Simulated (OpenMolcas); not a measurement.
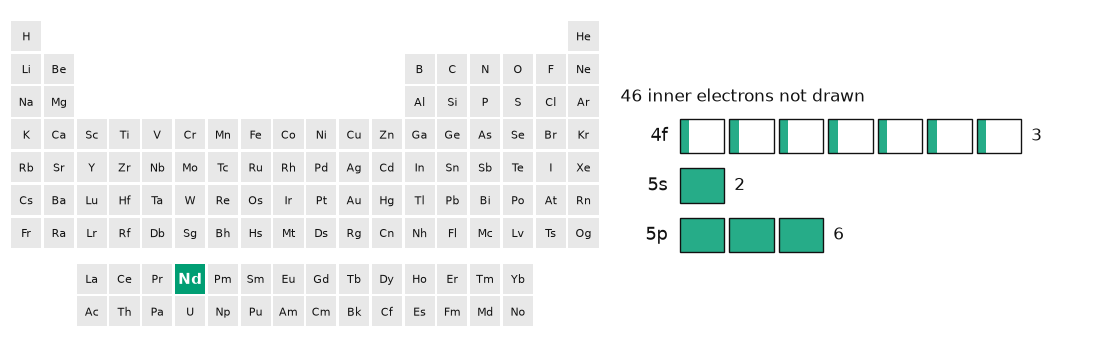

Left, the place of neodymium in the periodic table; right, the outer shells of the leading configuration of the lowest level: a box for each of the 2l + 1 orbitals, shaded by the share of the shell that is filled, with the electron count at the right.

## Multiconfigurational calculation: Nd³⁺ (part 1 of 2)

System: Nd³⁺, among 2 point charges of −2 e at 3.23 Å, linear (D∞h), whose field is part of the energies.
Method: state-averaged CASSCF, active space 3 electrons in the shell 4f, basis ANO-RCC-VDZP, DKH2 scalar Hamiltonian, spin-orbit coupling by RASSI with atomic mean-field integrals (OpenMolcas).

## Input file
```
&GATEWAY
Coord
1

Nd 0.0 0.0 0.0
Basis=ANO-RCC-VDZP
Group=XYZ
NoMove
AngMom=0.0 0.0 0.0
AMFI
XField
1 Angstrom 0
0.000000 0.000000 3.230000 -2.000000
&SEWARD
&RASSCF
FileOrb=start.orb
Symmetry=2
Spin=4
nActEl=3 0 0
Inactive=15 12
Ras2=0 7
CIRoot=35 35 1
SDav=35
CIMx=300
Iter=120 100
PrWF=0.3
OrbListing=Nothing
MaxOrb=0
>>> COPY $Project.JobIph JOB001
&RASSCF
FileOrb=start.orb
Symmetry=2
Spin=2
nActEl=3 0 0
Inactive=15 12
Ras2=0 7
CIRoot=112 112 1
SDav=112
CIMx=300
Iter=120 100
PrWF=0.3
OrbListing=Nothing
MaxOrb=0
CIOnly
>>> COPY $Project.JobIph JOB002
&RASSI
NrOfJobIphs=2 35 89
1 2 3 4 5 6 7 8 9 10 11 12 13 14 15 16 17 18 19 20 21 22 23 24 25 26 27
28 29 30 31 32 33 34 35
1 2 3 4 5 6 7 8 9 10 11 12 13 14 15 16 17 18 19 20 21 22 23 24 25 26 27
28 29 30 31 32 33 34 35 36 37 38 39 40 41 42 43 44 45 46 47 48 49 50 51
52 53 54 55 56 57 58 59 60 61 62 63 64 65 66 67 68 69 70 71 72 73 74 75
76 77 78 79 80 81 82 83 84 85 86 87 88 89
IphNames
JOB001
JOB002
EJob
SpinOrbit
DIPRint=1.0
SOCoupling=1000.0
Subsets=2
Property=9
'ANGMOM' 1 'ANGMOM' 2 'ANGMOM' 3 'MLTPL  1' 1 'MLTPL  1' 2 'MLTPL  1' 3
'AMFI' 1 'AMFI' 2 'AMFI' 3
SOProperty=3
'ANGMOM' 1 'ANGMOM' 2 'ANGMOM' 3
```

The file start.orb holds starting orbitals from an earlier step. A driver script formed the levels outside the program, from RASSI's spin-orbit matrix and the active-space energies, averaged over the components of each term or state.

Hardware: 1 thread of Intel Xeon (Emerald Rapids), 192 GiB of memory available, shared host.

Run as:
```bash
OMP_NUM_THREADS=1 MOLCAS_MEM=2252 MOLCAS_PROJECT=a pymolcas a.inp > a.log  # once for each step of the input, in one work folder
```

## Output (extracts)
```
--- SEWARD ---
Basis set label: ND.ANO-RCC...7S6P4D2F1G.

      Electronic valence basis set:
      ------------------
      Associated Effective Charge  60.000000 au
      Associated Actual Charge     60.000000 au
      Nuclear Model: Point charge

      Shell  nPrim  nBasis  Cartesian Spherical Contaminant
         s      25       7        X
         p      22       6        X
         d      15       4                 X
         f      11       2                 X
         g       4       1                 X
                  Relativistic Douglas-Kroll-Hess integrals:
                    - DKH order of Hamiltonian: 2
                    - DKH order of Properties : 0
                  Atomic mean-field integrals
--- RASSCF ---
Wave function specifications:
      -----------------------------

      Number of closed shell electrons          54
      Number of electrons in active shells       3
      Max number of holes in RAS1 space          0
      Max nr of electrons in RAS3 space          0
      Number of inactive orbitals               27
      Number of active orbitals                  7
      Number of secondary orbitals              34
      Spin quantum number                      1.5
      State symmetry                             2
Orbital specifications:
      -----------------------

      Symmetry species                           1   2
                                                ag  au
      Frozen orbitals                            0   0
      Inactive orbitals                         15  12
      Active orbitals                            0   7
      RAS1 orbitals                              0   0
      RAS2 orbitals                              0   7
      RAS3 orbitals                              0   0
      Secondary orbitals                        21  13
      Deleted orbitals                           0   0
      Number of basis functions                 36  32
      Number of CSFs                            35
      Number of root(s) required                35
      Iter CI   SX   CI       RASSCF       Energy    max ROT     max BLB   max BLB  Level Ln srch  Step   QN
          iter iter root      energy       change     param      element    value   shift minimum  type update
 Nr of preliminary CI iterations:   1
      Total energies have been shifted. Add                -9000.00 au
        1   1    7    0  -616.54489299    0.00E+00  -9.20E-02   12  25 2 -2.21E-01*  0.14   0.00    SX    NO
        2   1    7    0  -616.62502054   -8.01E-02* -4.65E-02   12  25 1  7.38E-02*  0.42   0.00    SX    NO
        3   1    6    0  -616.63551444   -1.05E-02* -1.35E-02   10  23 1 -2.40E-02*  0.32   0.00    SX    NO
        4   1    6    0  -616.63664786   -1.13E-03*  6.02E-03   13  26 1  9.25E-03*  0.36   0.00    SX    NO
        5   1    6    0  -616.63681314   -1.65E-04* -1.45E-03   14  27 1 -3.47E-03*  0.34   0.74    QN   YES
        6   1    5    0  -616.63683923   -2.61E-05*  1.18E-04   12  22 2  4.41E-04*  0.35   1.02    QN   YES
        7   1    4    0  -616.63683943   -2.01E-07* -6.49E-05   12  22 2  1.16E-04*  0.35   1.32    QN   YES
        8   1    3    0  -616.63683945   -2.08E-08*  3.98E-05   12  16 2  1.82E-05   0.35   0.91    QN   YES
        9   1    3    0  -616.63683945   -1.25E-09   6.24E-06   12  16 2  7.41E-06   0.35   0.92    QN   YES
      Convergence after  9 iterations
       10   1    3    0  -616.63683945   -1.15E-10   6.24E-06   12  16 2  3.73E-06   0.35   0.92    QN   YES
      Natural orbitals and occupation numbers for root  1
      sym 2:   0.500000   0.500000   0.500000  -0.000000   0.500000   0.500000   0.500000
      Natural orbitals and occupation numbers for root  2
      sym 2:   0.500000   0.500000   0.500000   0.000000   0.500000   0.500000   0.500000
      Natural orbitals and occupation numbers for root  3
      sym 2:   0.500000   0.500000  -0.000000   1.000000  -0.000000   0.500000   0.500000
::    RASSCF root number  1 Total energy:  -9616.70505950
::    RASSCF root number  2 Total energy:  -9616.70505950
::    RASSCF root number  3 Total energy:  -9616.70407070
::    RASSCF root number  4 Total energy:  -9616.70407070
::    RASSCF root number  5 Total energy:  -9616.70355808
::    RASSCF root number  6 Total energy:  -9616.70355808
::    RASSCF root number  7 Total energy:  -9616.70321821
::    RASSCF root number  8 Total energy:  -9616.70321821
::    RASSCF root number  9 Total energy:  -9616.70295738
::    RASSCF root number 10 Total energy:  -9616.70295738
::    RASSCF root number 11 Total energy:  -9616.70277895
::    RASSCF root number 12 Total energy:  -9616.70277895
::    RASSCF root number 13 Total energy:  -9616.70271424
::    RASSCF root number 14 Total energy:  -9616.63866557
::    RASSCF root number 15 Total energy:  -9616.63819355
::    RASSCF root number 16 Total energy:  -9616.63819355
::    RASSCF root number 17 Total energy:  -9616.63703407
::    RASSCF root number 18 Total energy:  -9616.63703407
::    RASSCF root number 19 Total energy:  -9616.63699937
::    RASSCF root number 20 Total energy:  -9616.63511892
::    RASSCF root number 21 Total energy:  -9616.63511892
::    RASSCF root number 22 Total energy:  -9616.59880879
::    RASSCF root number 23 Total energy:  -9616.59880879
::    RASSCF root number 24 Total energy:  -9616.59877589
::    RASSCF root number 25 Total energy:  -9616.59877201
::    RASSCF root number 26 Total energy:  -9616.59877201
::    RASSCF root number 27 Total energy:  -9616.59849456
::    RASSCF root number 28 Total energy:  -9616.59849456
::    RASSCF root number 29 Total energy:  -9616.59832685
::    RASSCF root number 30 Total energy:  -9616.59832685
--- RASSCF ---
Wave function specifications:
      -----------------------------

      Number of closed shell electrons          54
      Number of electrons in active shells       3
      Max number of holes in RAS1 space          0
      Max nr of electrons in RAS3 space          0
      Number of inactive orbitals               27
      Number of active orbitals                  7
      Number of secondary orbitals              34
      Spin quantum number                      0.5
      State symmetry                             2
Orbital specifications:
      -----------------------

      Symmetry species                           1   2
                                                ag  au
      Frozen orbitals                            0   0
      Inactive orbitals                         15  12
      Active orbitals                            0   7
      RAS1 orbitals                              0   0
      RAS2 orbitals                              0   7
      RAS3 orbitals                              0   0
      Secondary orbitals                        21  13
      Deleted orbitals                           0   0
      Number of basis functions                 36  32
      Number of CSFs                           112
      Number of root(s) required               112
      Iter CI   SX   CI       RASSCF       Energy    max ROT     max BLB   max BLB  Level Ln srch  Step   QN
          iter iter root      energy       change     param      element    value   shift minimum  type update
 Nr of preliminary CI iterations:   1
        1   1    0    0 -9616.53602507    0.00E+00   0.00E+00   14  27 2 -7.79E-03*  0.00   0.00    SX    NO
      Natural orbitals and occupation numbers for root  1
      sym 2:   0.460724   0.447596   0.366418   0.450522   0.366418   0.447596   0.460724
      Natural orbitals and occupation numbers for root  2
      sym 2:   0.461686   0.435757   0.381082   0.465906   0.413545   0.380046   0.461978
      Natural orbitals and occupation numbers for root  3
      sym 2:   0.461978   0.435757   0.413545   0.380046   0.381082   0.465906   0.461686
::    RASSCF root number  1 Total energy:  -9616.63814337
::    RASSCF root number  2 Total energy:  -9616.63811837
::    RASSCF root number  3 Total energy:  -9616.63811837
::    RASSCF root number  4 Total energy:  -9616.63803983
::    RASSCF root number  5 Total energy:  -9616.63803983
::    RASSCF root number  6 Total energy:  -9616.63791324
::    RASSCF root number  7 Total energy:  -9616.63791324
::    RASSCF root number  8 Total energy:  -9616.63778292
::    RASSCF root number  9 Total energy:  -9616.63778292
::    RASSCF root number 10 Total energy:  -9616.63773675
::    RASSCF root number 11 Total energy:  -9616.63773675
::    RASSCF root number 12 Total energy:  -9616.61748590
::    RASSCF root number 13 Total energy:  -9616.61729414
::    RASSCF root number 14 Total energy:  -9616.61729414
::    RASSCF root number 15 Total energy:  -9616.61670654
::    RASSCF root number 16 Total energy:  -9616.61670654
::    RASSCF root number 17 Total energy:  -9616.61572080
::    RASSCF root number 18 Total energy:  -9616.61572080
::    RASSCF root number 19 Total energy:  -9616.61435758
::    RASSCF root number 20 Total energy:  -9616.61435758
::    RASSCF root number 21 Total energy:  -9616.60895462
::    RASSCF root number 22 Total energy:  -9616.60895462
::    RASSCF root number 23 Total energy:  -9616.60691250
::    RASSCF root number 24 Total energy:  -9616.60691250
::    RASSCF root number 25 Total energy:  -9616.60530418
::    RASSCF root number 26 Total energy:  -9616.60530418
::    RASSCF root number 27 Total energy:  -9616.60405640
::    RASSCF root number 28 Total energy:  -9616.60405640
::    RASSCF root number 29 Total energy:  -9616.60313470
::    RASSCF root number 30 Total energy:  -9616.60313470
```

(Continued in part 2.) Outcome of the run: converged.
